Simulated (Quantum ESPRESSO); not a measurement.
## A series of single points on YCrO4

System: YCrO4 (I4₁/amd, 12 atoms in the cell).
Method: Kohn-Sham DFT of a periodic cell, PBEsol, GBRV 1.5 PBEsol, spin-polarised (Quantum ESPRESSO 7.5).

The 7 runs differ only in the geometry, by an even scaling of the cell at fixed fractional positions. The structure derives from an entry of the Crystallography Open Database.

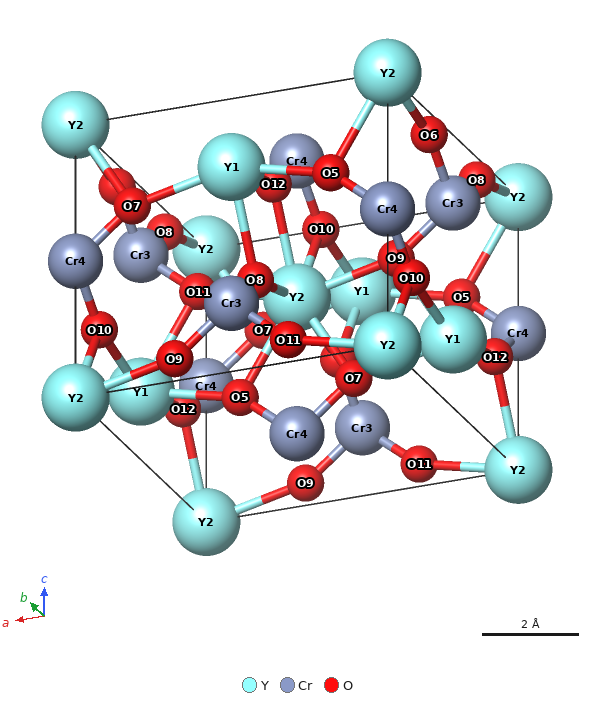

Figure 1. The structure of run 4 (ball-and-stick view of the cell 2 times as large as that of the calculation, set on its symmetry axes, seen at an oblique angle; atoms are numbered from 1 in the order of the input). An atom can appear more than once, as a periodic image.

### Input of run 4
```
&CONTROL
  calculation = 'scf'
  prefix = 'pwscf'
  outdir = './tmp'
  pseudo_dir = './pseudo'
  tstress = .true.
  disk_io = 'nowf'
/
&SYSTEM
  ibrav = 0
  nat = 12
  ntyp = 3
  ecutwfc = 45
  ecutrho = 360
  nbnd = 66
  occupations = 'smearing'
  smearing = 'fd'
  degauss = 0.00367493
  nspin = 2
  starting_magnetization(1) = 0
  starting_magnetization(2) = 0.2143
  starting_magnetization(3) = 0
/
&ELECTRONS
  conv_thr = 2.4d-09
  electron_maxstep = 120
  mixing_beta = 0.3
/
ATOMIC_SPECIES
Y     88.9058 y_pbesol_v1.4.uspp.F.UPF
Cr    51.9961 cr_pbesol_v1.5.uspp.F.UPF
O     15.9990 o_pbesol_v1.2.uspp.F.UPF
CELL_PARAMETERS angstrom
  -3.5560000000    3.5560000000    3.1255000000
   3.5560000000   -3.5560000000    3.1255000000
   3.5560000000    3.5560000000   -3.1255000000
ATOMIC_POSITIONS crystal
Y      0.7500000000    0.2500000000    0.5000000000
Y      0.0000000000    0.0000000000    0.0000000000
Cr     0.2500000000    0.7500000000    0.5000000000
Cr     0.5000000000    0.5000000000    0.0000000000
O      0.6680000000    0.8500000000    0.1820000000
O      0.6000000000    0.9180000000    0.6820000000
O      0.6680000000    0.4860000000    0.8180000000
O      0.2360000000    0.9180000000    0.3180000000
O      0.0820000000    0.7640000000    0.6820000000
O      0.1500000000    0.3320000000    0.8180000000
O      0.0820000000    0.4000000000    0.3180000000
O      0.5140000000    0.3320000000    0.1820000000
K_POINTS automatic
3 3 3 0 0 0
```

Command:
```bash
OMP_NUM_THREADS=1 mpirun -n 2 pw.x -nk 2 -in pw.in > pw.out
```

Run 5 differs from it as follows:
```diff
-  -3.5560000000    3.5560000000    3.1255000000
-   3.5560000000   -3.5560000000    3.1255000000
-   3.5560000000    3.5560000000   -3.1255000000
+  -3.5795503552    3.5795503552    3.1461992787
+   3.5795503552   -3.5795503552    3.1461992787
+   3.5795503552    3.5795503552   -3.1461992787
```

### Results, with one run withheld

```csv
run,volume per atom (Å³),"free energy per atom, from the lowest run given (meV)",pressure (GPa)
1,12.384,37.44,14.03
2,12.647,17.94,9.39
3,12.911,5.71,5.21
4,13.174,0.00,1.46
5,13.438,?,?
6,13.701,5.64,−4.97
7,13.965,15.89,−7.71
```

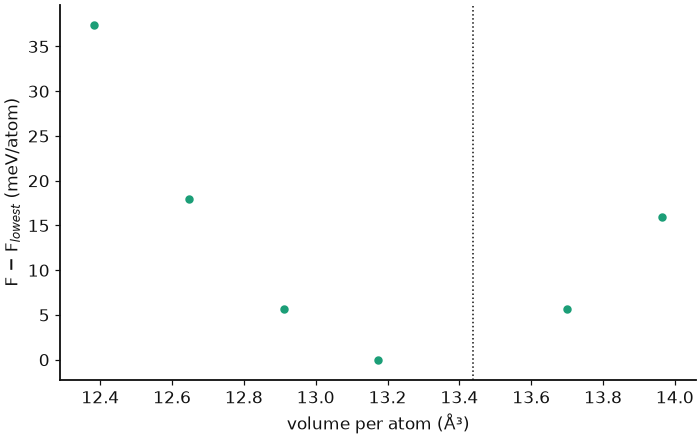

Figure 2. Free energy per atom of the runs given; the dotted line marks run 5.

Estimate the energy of run 5 from the others.

A cubic polynomial in V^(−2/3) (the Birch–Murnaghan form), fitted to the 6 runs given, misses them by at most 0.02 meV per atom. With x = V^(−2/3) − 0.17985 Å⁻², it reads F = 0.81109 + 1695 x + 5.0705e+05 x² + 4.935e+05 x³ (meV per atom). At run 5 it gives 0.19 meV per atom, and the run itself gives 0.18. The slope of the fit gives a pressure −dF/dV of −1.78 GPa there, and the run prints −1.92 GPa. The two needn't agree exactly: the fit is approximate, and the printed stress is taken on a finite basis. The fit has its minimum at 13.296 Å³ per atom, where V d²F/dV² gives 172 GPa. Cell shape and fractional positions are held, so this is the stiffness under even scaling; the relaxed bulk modulus wasn't computed.

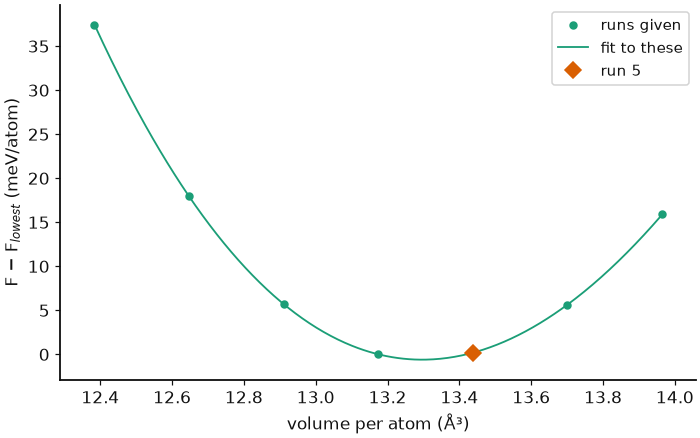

Figure 3. The fit and the withheld run.

### Some lines of the output (run 5)
```
[...]
     total energy              =    -795.09273147 Ry
     total energy              =    -795.09316882 Ry
     total energy              =    -795.09322982 Ry
     total energy              =    -795.09338102 Ry
     total energy              =    -795.09339513 Ry
     total energy              =    -795.09339958 Ry
     total energy              =    -795.09340030 Ry
     total energy              =    -795.09340047 Ry
     total energy              =    -795.09340051 Ry
     the Fermi energy is     8.7623 ev
!    total energy              =    -795.09340053 Ry
     The total energy is F=E-TS. E is the sum of the following terms:
     Computing stress (Cartesian axis) and pressure
          total   stress  (Ry/bohr**3)                   (kbar)     P=      -19.21
```

Notes on the run: negative rho. Points of doubt noted for this run: coarse mesh.

Run times: 7 timed runs behind this (PBEsol single point; inputs of 12 atoms) took 78 s to 1.9 min of wall time each (median 88 s), on 2 MPI ranks of AMD EPYC 7R43 (Zen 3). The hosts were shared with other jobs.
